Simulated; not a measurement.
# Cl on Pt (111)

This session takes Pt and sets out to compare the adsorption sites of Cl.

Method: DFT RPBE, scalar-relativistic, plane waves, PAW.

3 further runs of the same task are left out: 3 set aside as unsound or not needed.

## 1. The starting structure

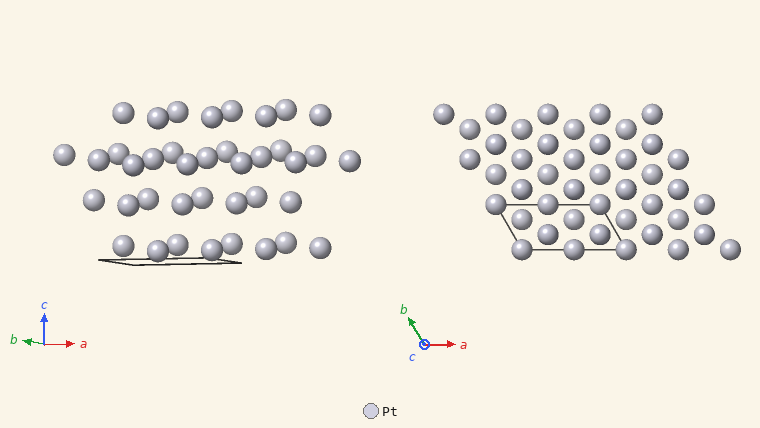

The starting structure, seen from the side (left, normal up) and from above (right) (platinum light grey; 2×3 surface cells (two deep in side views), with atoms on the cell's edges repeated; the outline under the slab is one cell, and the vacuum is left out).

Structure file:

```cif
data_structure
_symmetry_space_group_name_H-M 'P 1'
_symmetry_Int_Tables_number 1
_cell_length_a 5.6468
_cell_length_b 2.8234
_cell_length_c 23.9158
_cell_angle_alpha 90.000
_cell_angle_beta 90.000
_cell_angle_gamma 120.000
_cell_volume 330.21
loop_
_atom_site_label
_atom_site_type_symbol
_atom_site_fract_x
_atom_site_fract_y
_atom_site_fract_z
_atom_site_occupancy
Pt1 Pt 0.33333 0.33333 0.35541 1
Pt2 Pt 0.83333 0.33333 0.35541 1
Pt3 Pt 0.66667 0.66667 0.45180 1
Pt4 Pt 0.16667 0.66667 0.45180 1
Pt5 Pt 0.00000 0.00000 0.54698 1
Pt6 Pt 0.50000 0.00000 0.54698 1
Pt7 Pt 0.33333 0.33333 0.64377 1
Pt8 Pt 0.83333 0.33333 0.64377 1
```

Planes are indexed in the bulk's conventional cell (Fm-3m (No. 225)), a = 3.993 Å, b = 3.993 Å, c = 3.993 Å, α = 90.00°, β = 90.00°, γ = 90.00°.

It is a (111) slab, 6.9 Å thick as cut, with 17 Å of vacuum, in a 2×1 surface cell; its outer planes are Pt (top) and Pt (bottom). An earlier relaxation, lower half held, gave -100292.1629 eV, work function 5.57 eV.

## 2. Cl at the top (Pt) site

File input.yaml:

```yaml
crystal:
  lattice:
    - [5.6467621712, 0.0, 0.0]
    - [-1.4116905428, 2.4451197447, 0.0]
    - [0.0, 0.0, 25.9158430092]
  atoms:
    - { symbol: Pt, position: [0.3333333333, 0.3333333333, 0.3279847002] }
    - { symbol: Pt, position: [0.8333333333, 0.3333333333, 0.3279847002] }
    - { symbol: Pt, position: [0.6666666667, 0.6666666667, 0.4169372766] }
    - { symbol: Pt, position: [0.1666666667, 0.6666666667, 0.4169372766] }
    - { symbol: Pt, position: [-6.61e-08, -6.61e-08, 0.5047677027] }
    - { symbol: Pt, position: [0.4999999339, -6.61e-08, 0.5047677027] }
    - { symbol: Pt, position: [0.3333333025, 0.3333333025, 0.5940923358] }
    - { symbol: Pt, position: [0.8333333025, 0.3333333025, 0.5940923358] }
    - { symbol: Cl, position: [0.3333333025, 0.3333333025, 0.6859280518] }
basis:
  ecutwfc: 420
kpoints:
  mp_grid: { grid: [6, 12, 1] }
hamiltonian:
  xc: rpbe
scf:
  occupations: { method: gaussian, width: 0.1 }
output:
  forces: true
  eigenvalues: true
  write_density: true
  write_potential: true
  elf: true
  volumetric_format: npy
relax:
  adjacent_minimum: "off"
  f_tol: 0.03
  max_steps: 70
  constraints: [{ sites: [0, 1, 2, 3] }]
efield:
  axis: 3
  dipole_correction: true
```

Run with:

```bash
> dft run input.yaml --threads 2 --pin off --max-ram 5120MiB --backend cpu --events-out ev --progress --plain --runs-dir out
```

Output:

```text
Warning: RAYON_NUM_THREADS=2 ignored (pool sized by the plan → 2); use --threads N
Engine: dft, x86_64-unknown-linux-gnu
Pseudopotentials: kind: paw
Pseudopotential: Pt, paw, valence charge 18, recommended cutoff 420 eV (normal), Pt.paw
Pseudopotential: Cl, paw, valence charge 7, recommended cutoff 420 eV (normal), Cl.paw
Functional definition: RPBE
  parameter kappa = 0.804
  parameter beta = 0.06672455060314922
  exchange = rpbe_x(kappa = kappa, mu = beta*pi^2/3)
  correlation = pbe_c(beta = beta)
Crystal: 9 atoms, lattice volume = 357.820 Å³
Basis set: ecut = 420 eV, 7003 PW (Γ), exchange–correlation on 80×40×360 points (8 copies of the dense FFT grid, shifted against one another)
Bands: 91, of which v1, the nominal top of the filled ones, is band 76 counted from 1 (75 counted from 0)
Symmetry: 2 space group operations
Space group: Pm (ITA 6), of the structure as read, at distance tolerance 7.1e-5 Å
k-points: 25 of 72 (time reversal used)
Non-local potential: Pt, projectors of the file, l = 0: 3, l = 1: 2, l = 2: 2, l = 3: 1
Non-local potential: Cl, projectors of the file, l = 0: 2, l = 1: 2, l = 2: 2
PAW form: soft (Blöchl's): semilocal exchange-correlation on the pseudo side does not see the compensation charge
PAW frozen core: Pt, regenerated for the run's functional, and the local potential with it (the file was generated under x = pbe(κ = 0.804, μ = 0.2195149727645171), c = pbe(β = 0.06672455060314922))
PAW frozen core: Cl, regenerated for the run's functional, and the local potential with it (the file was generated under x = pbe(κ = 0.804, μ = 0.2195149727645171), c = pbe(β = 0.06672455060314922))
PAW one-centre angular grid: Pt, 590 points (default); XC on 64 Gauss nodes
PAW one-centre angular grid: Cl, 110 points (default); XC on 64 Gauss nodes
Initial density: superposition of atomic densities (neutral atoms: chi_scale 0, normalization atom), corrected by the library's trained network
Initial wavefunctions: pseudopotential atomic-orbital guess
Functional: x = rpbe, c = pbe(β = 0.06672455060314922)
SCF iter   1: F=—  HF=-101376.136766 eV  |F-HF|=—  |Δ(HF+E_count)|=         —  Δρ=1.44e-2  dr2=1.35e1  ethr=1.77e-3  p=-0.091 e·Å  D=-4.59e-2 V/Å  ΔV_dip=1.19 eV  dr2_dipole=6.25e0  V_vac-E_F(+/−)=6.25/5.06 eV  ⟨swp⟩=7.8  Hψ=9812  notcnv=0  defer=65
efield: sawtooth ramp at fractional position 0.9570 (placed from the atoms, in the widest stretch of the axis that holds none; the zero of the levels goes with the place), width 0.1000; the density the first Hamiltonian is built on has a dipole p = -0.091 e·Å; the dipole correction subtracts the counter field D = -4.59e-2 V/Å, which shifts the + side's vacuum level by +1.19 eV against the − side's; the planar-averaged density in the ramp window peaks in size at 2.3e-5 e/Å³
preconditioner: auto → LDOS  [metal: Δε(μ)=0.002 eV  Ē_g=7.462 eV  σ=0.100 eV  W_gap=0.01  n_scr=66 (ndim 8)  ℏωp=18.3 eV  f_vac=0.547  D(μ)=15.41/eV (n_scr^D=144)  β→1.0]
SCF iter   2: F=—  HF=-101376.009724 eV  |F-HF|=—  |Δ(HF+E_count)|=   1.27e-1  Δρ=6.31e-3  dr2=2.81e-1  ethr=1.77e-3  p=-0.032 e·Å  D=-1.61e-2 V/Å  ΔV_dip=0.42 eV  dr2_dipole=2.04e-3  V_vac-E_F(+/−)=6.00/5.58 eV  ⟨swp⟩=1.6  Hψ=2659  notcnv=0  defer=165
SCF iter   3: F=—  HF=-101375.999644 eV  |F-HF|=—  |Δ(HF+E_count)|=   1.01e-2  Δρ=2.84e-3  dr2=9.84e-2  ethr=1.86e-4  p=-0.039 e·Å  D=-1.99e-2 V/Å  ΔV_dip=0.52 eV  dr2_dipole=1.17e-3  V_vac-E_F(+/−)=5.98/5.47 eV  ⟨swp⟩=2.0  Hψ=3226  notcnv=0  defer=182
SCF iter   4: F=—  HF=-101375.990295 eV  |F-HF|=—  |Δ(HF+E_count)|=   9.35e-3  Δρ=1.20e-3  dr2=1.99e-2  ethr=6.52e-5  p=-0.034 e·Å  D=-1.70e-2 V/Å  ΔV_dip=0.44 eV  dr2_dipole=1.42e-7  V_vac-E_F(+/−)=6.00/5.56 eV  ⟨swp⟩=2.0  Hψ=3116  notcnv=0  defer=182
SCF iter   5: F=—  HF=-101375.988704 eV  |F-HF|=—  |Δ(HF+E_count)|=   1.59e-3  Δρ=5.21e-4  dr2=4.14e-3  ethr=1.32e-5  p=-0.036 e·Å  D=-1.82e-2 V/Å  ΔV_dip=0.47 eV  dr2_dipole=3.60e-5  V_vac-E_F(+/−)=6.02/5.55 eV  ⟨swp⟩=2.0  Hψ=3212  notcnv=0  defer=167
SCF iter   6: F=—  HF=-101375.988469 eV  |F-HF|=—  |Δ(HF+E_count)|=   2.34e-4  Δρ=1.95e-4  dr2=6.12e-4  ethr=2.74e-6  p=-0.036 e·Å  D=-1.83e-2 V/Å  ΔV_dip=0.48 eV  dr2_dipole=3.82e-6  V_vac-E_F(+/−)=6.03/5.55 eV  ⟨swp⟩=2.0  Hψ=2793  notcnv=0  defer=165
SCF iter   7: F=—  HF=-101375.988464 eV  |F-HF|=—  |Δ(HF+E_count)|=   5.20e-6  Δρ=1.19e-4  dr2=1.38e-4  ethr=4.05e-7  p=-0.036 e·Å  D=-1.84e-2 V/Å  ΔV_dip=0.48 eV  dr2_dipole=1.34e-7  V_vac-E_F(+/−)=6.03/5.55 eV  ⟨swp⟩=1.6  Hψ=2438  notcnv=0  defer=165
SCF iter   8: F=—  HF=-101375.988469 eV  |F-HF|=—  |Δ(HF+E_count)|=   5.24e-6  Δρ=5.92e-5  dr2=3.88e-5  ethr=9.15e-8  p=-0.037 e·Å  D=-1.85e-2 V/Å  ΔV_dip=0.48 eV  dr2_dipole=4.38e-9  V_vac-E_F(+/−)=6.03/5.55 eV  ⟨swp⟩=1.8  Hψ=2658  notcnv=0  defer=165
SCF iter   9: F=-101375.988469 eV  HF=-101375.988471 eV  |F-HF|=2.58e-6  |Δ(HF+E_count)|=   1.84e-6  Δρ=2.11e-5  dr2=3.81e-6  ethr=1.49e-8  p=-0.037 e·Å  D=-1.85e-2 V/Å  ΔV_dip=0.48 eV  dr2_dipole=2.36e-7  V_vac-E_F(+/−)=6.03/5.55 eV  ⟨swp⟩=22.5  Hψ=22277  notcnv=0
SCF 1 converged in 9 iterations: F = -101375.988469 eV  dr2 = 3.81e-6
relax step   1: F+E_penalty+E_count = -101375.98846872 eV  Δ(F+E_penalty+E_count) = +0.000e0 eV  max|allowed force component| = 7.144e-1 eV/Å  Δτ_max = 0.0000 Å  (9 SCF iters, dr2 threshold 2.25e-5 eV, accepted)
[... 14 lines left out ...]
relax step   2: F+E_penalty+E_count = -101376.02072828 eV  Δ(F+E_penalty+E_count) = -3.226e-2 eV  max|allowed force component| = 3.152e-1 eV/Å  Δτ_max = 0.1263 Å  (8 SCF iters, dr2 threshold 3.19e-5 eV, accepted)
[... 15 lines left out ...]
relax step   3: F+E_penalty+E_count = -101376.03446070 eV  Δ(F+E_penalty+E_count) = -1.373e-2 eV  max|allowed force component| = 2.171e-1 eV/Å  Δτ_max = 0.0997 Å  (10 SCF iters, dr2 threshold 6.21e-6 eV, accepted)
[... 13 lines left out ...]
relax step   4: F+E_penalty+E_count = -101376.03715712 eV  Δ(F+E_penalty+E_count) = -2.696e-3 eV  max|allowed force component| = 5.934e-2 eV/Å  Δτ_max = 0.0432 Å  (8 SCF iters, dr2 threshold 9.17e-6 eV, accepted)
[... 11 lines left out ...]
relax step   5: F+E_penalty+E_count = -101376.03783031 eV  Δ(F+E_penalty+E_count) = -6.732e-4 eV  max|allowed force component| = 6.213e-3 eV/Å  Δτ_max = 0.0163 Å  (8 SCF iters, accepted)
WARN: The output density's exchange-correlation potential varies sharply where the density is thin. Do not read a vacuum level from v_tot or v_xc, or from such a field of the output density. On a cell that repeats whose density bears no net charge and no dipole along the vacuum's axis use v_es (v_loc + v_h of the components); under efield.dipole_correction with no amplitude use v_es + v_field, which holds any external_charges[].barrier, or the levels of the report's work_function block, which leave it out; under a non-zero efield.amplitude the vacuum is tilted and has no level; on a cell that repeats and bears such a dipole with no correction it is tilted too, and efield.dipole_correction with no amplitude gives each side of its ramp a level where efield: is served; in a cell that repeats whose density bears a net charge (total_charge, or a fill off its count) it is curved and has none; of a slab under crystal.periodic whose density bears no net charge use v_es, which has a level on each side, short of where the two are joined; of another it falls or rises all the way out and has none; of a slab beside external_charges read slab_vacuum_level instead, which it has where they leave it neutral. The grid or the basis barely resolves most such structure, and the values can differ between equally converged runs; as a rule a tighter scf.convergence.dr2_threshold does not remove it. Where the density itself ripples (under the LDA too) a higher basis.ecutwfc lessens it. The files hold the spikes' plane waves up to the density's cutoff. Files: v_tot_of_output_density and the like, and their columns of v_z.tsv (output.write_potential); v_xc_of_output_density and the like, and their columns of v_comp_z.tsv (output.write_potential_components). Measured: with its Gaussian average of σ = 0.25 Å subtracted twice, the exchange-correlation potential is over 0.1 eV at 66 of the grid points where the equally averaged density (valence and model cores) is under 1e-3 e/Å³, and 0.984 eV at the most among them, at an averaged density of 8.1e-4 e/Å³. The input density's (outcome.potential() and, of a run that writes arrays, v_tot and v_xc) is over 0.1 eV, so measured, at 71 points of its own thin density, 0.985 eV at the most. See output.write_potential in the manual, Limitations
SCF converged after 8 iterations
Free energy (F): -101376.037830 eV
Harris-Foulkes:  -101376.037830 eV  (|F-HF|=1.75e-9)
Internal energy: -101375.957811 eV  (E = F + TS)
E sigma→0 (E₀):  -101375.997821 eV
Entropy (-TS):   -0.080019 eV (-8.891 meV/atom)
Fermi energy:    4.645777 eV
Dipole field:    D = -0.015240 V/Å  (p = -0.030136 e·Å, saw-weighted, corrected)
Work function:   Φ+ = 5.9401 eV   Φ− = 5.5451 eV
Levels:          The Fermi level and band energies are counted from a zero that moves with the ramp; work functions are not
--- Per-component energies (eV) ---
  E_band       = -3675.402961
  E_kinetic    = 5247.346544
  E_local      = -264928.012473  (includes V_loc(G=0)·N_el)
  E_nonlocal   = 1623.248151
  E_hartree    = 129606.596855
  E_xc         = -2195.700769
  E_vxc        = -2532.695980  (∫ρ·V_xc dr)
  E_paw        = -76402.671297  (= ΣΔE_a)
  E_vpaw       = -2296.375250  (= ΣTr[D̂ρ^β])
  E_aug_tail   = 0.001780  (compensation charges beyond the density's cutoff)
  E_efield     = 0.000230  (sawtooth field / dipole correction)
  E_vefield    = -2.114915  (∫n·V_field dr)
  E_ewald      = 105673.573666
  E_core_change = -0.340497  (= ΣΔE_core)
  E_smearing   = -0.080019  (= −TS)
  E_closure    = -0.000000  (closes the sum)
  Σ components = -101376.037830   (vs F -101376.037830, Δ=0.00e0)
--- Forces (eV/Å), atoms counted from 1 ---
  atom   1  Pt    -0.01820197    -0.01050891    -0.08688272
  atom   2  Pt     0.03614670     0.02086931    -0.19151853
  atom   3  Pt    -0.03694949    -0.02133280     0.11271595
  atom   4  Pt     0.01982434     0.01144559     0.16582886
  atom   5  Pt    -0.00147786    -0.00085324    -0.00394128
  atom   6  Pt    -0.00343359    -0.00198239     0.00251809
  atom   7  Pt     0.00111055     0.00064118    -0.00621347
  atom   8  Pt     0.00072013     0.00041577     0.00345741
  atom   9  Cl     0.00228840     0.00132121     0.00404753
  max |Σ_I F_I| component: 2.72e-5 eV/Å
--- Band table (eV; the first three rows and the last of 25) ---
  k-point 0: bands = ["-93.8082", "-93.6902", "-93.6749", "-93.6451", "-93.5264", "-93.1656", "-93.1396", "-93.0962", "-48.2061", "-48.0901", "-48.0517", "-47.9967", "-47.9591", "-47.9119", "-47.8728", "-47.8578", "-47.8549", "-47.8163", "-47.7680", "-47.7608", "-47.7489", "-47.6830", "-47.6595", "-47.5978", "-47.4497", "-47.4135", "-47.3961", "-47.3169", "-47.3122", "-47.2353", "-47.1721", "-47.1147", "-10.9291", "-4.4855", "-3.2104", "-2.1425", "-1.9593", "-1.7956", "-1.5984", "-1.2071", "-1.0061", "-0.8176", "-0.5404", "-0.1852", "0.6520", "1.0613", "1.1150", "1.2153", "1.2201", "1.2964", "1.3121", "1.3834", "1.4343", "1.5820", "1.6443", "1.7315", "1.8495", "1.8501", "2.1503", "2.3246", "2.4835", "2.8621", "2.9940", "3.1634", "3.2462", "3.4084", "3.5625", "3.9308", "3.9820", "4.0021", "4.4357", "4.4471", "4.5661", "4.6042", "4.6927", "4.8473", "4.9421", "4.9679", "5.0782", "5.2029", "5.6055", "6.8920", "7.1098", "7.4992", "7.7587", "9.9333", "10.1465", "10.3703", "10.5644", "10.9804", "11.0738"]
[... 3 lines left out ...]
--- Relaxed structure (5 steps of the walk, 5 accepted, 0 SCFs on fresh bases) ---
  F+E_penalty+E_count = -101376.03783031 eV   max|allowed force component| = 6.213e-3 eV/Å
  atoms:
    - { symbol: Pt, position: [0.3333333333, 0.33333333330000003, 0.3279847001999999] }
    - { symbol: Pt, position: [0.8333333333, 0.3333333333, 0.3279847001999999] }
    - { symbol: Pt, position: [0.6666666666999999, 0.6666666667, 0.41693727659999996] }
    - { symbol: Pt, position: [0.16666666670000002, 0.6666666667, 0.41693727659999996] }
    - { symbol: Pt, position: [0.0026764848389735536, 0.002676484838973554, 0.5041164313050376] }
    - { symbol: Pt, position: [0.49572544803753593, -0.0042745519624641124, 0.5060996396925214] }
    - { symbol: Pt, position: [0.34433549971708755, 0.34433549971708755, 0.5973676588681962] }
    - { symbol: Pt, position: [0.842208529830607, 0.34220852983060696, 0.5908429755903413] }
    - { symbol: Cl, position: [0.3273407103349696, 0.3273407103349696, 0.6865102861361841] }
```

It took 4.6 min on 2 threads of Intel Xeon Platinum 8175M at 2.50GHz (Skylake/Cascade Lake), shared host; peak memory 1.1 GiB.

Relaxation path:

| step | E - E(step 1) (eV/cell) | largest force component (eV/Å) |
| --- | --- | --- |
| 1 | 0.0000 | 0.7144 |
| 2 | -0.0323 | 0.3152 |
| 3 | -0.0460 | 0.2171 |
| 4 | -0.0487 | 0.0593 |
| 5 | -0.0494 | 0.0062 |

Step 1 is the start.

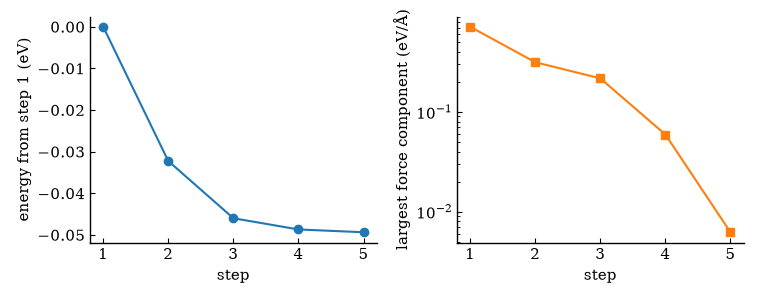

Energy and largest force along the relaxation.

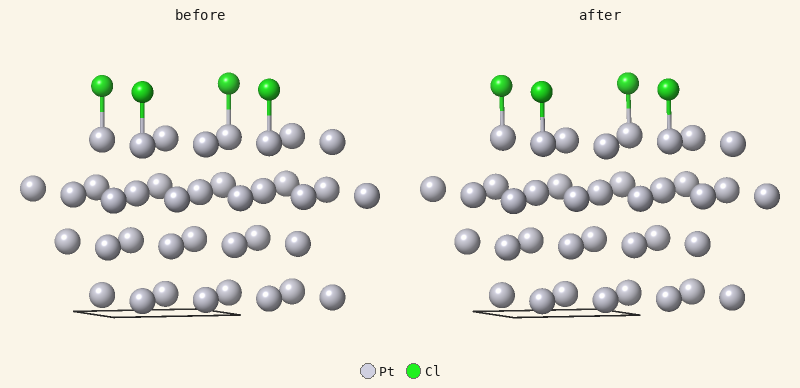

Before and after, at one scale.

A dipole layer in the vacuum cancels the field that periodic copies would set up if the slab's two faces differ.

Atoms 1, 2, 3, 4, counted from 1, stay fixed.

From the log: work function 5.94 eV (top face), 5.55 eV (bottom face); dipole along +c -0.030 e·Å per cell.

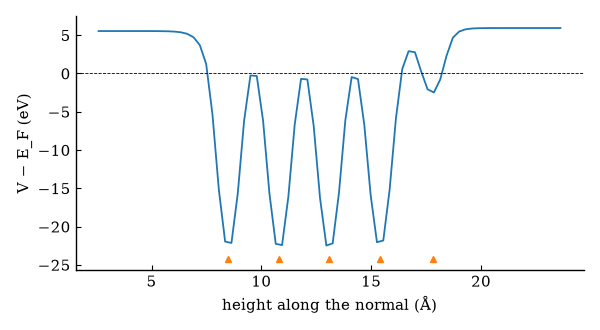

Plane-averaged electrostatic potential energy of an electron across the slab, counted from the Fermi level; triangles mark the atomic planes. The flat parts are the vacuum levels.

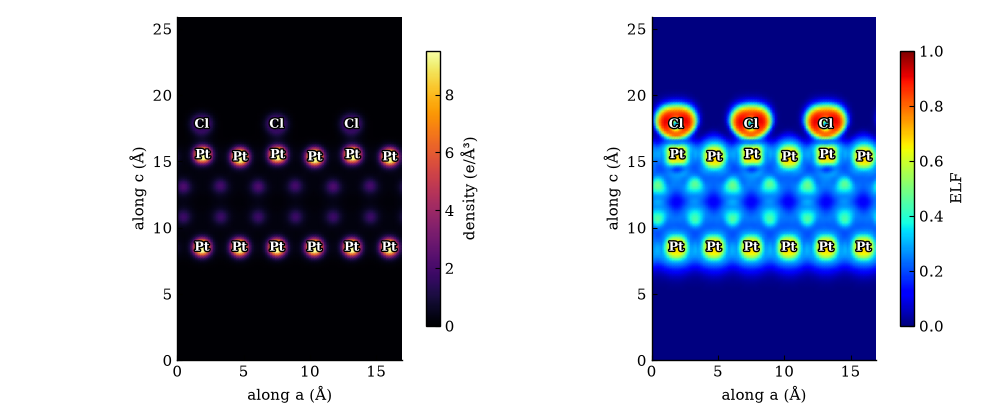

Density (left) and ELF (right) in a lattice plane of the grid's cell (edges 5.65 and 25.92 Å, at 0.327 of the third edge), which holds Pt and Cl. Only atoms in the plane are labelled; the density scale stops at 9.51 e/Å³. Both are smooth fields of the valence electrons: close to the nuclei they are not physical.

The highest ELF values outside the cores: 0.92 beside Cl, off the lines to its neighbours, 0.8 Å from Cl.

[end of part 1 of 4]
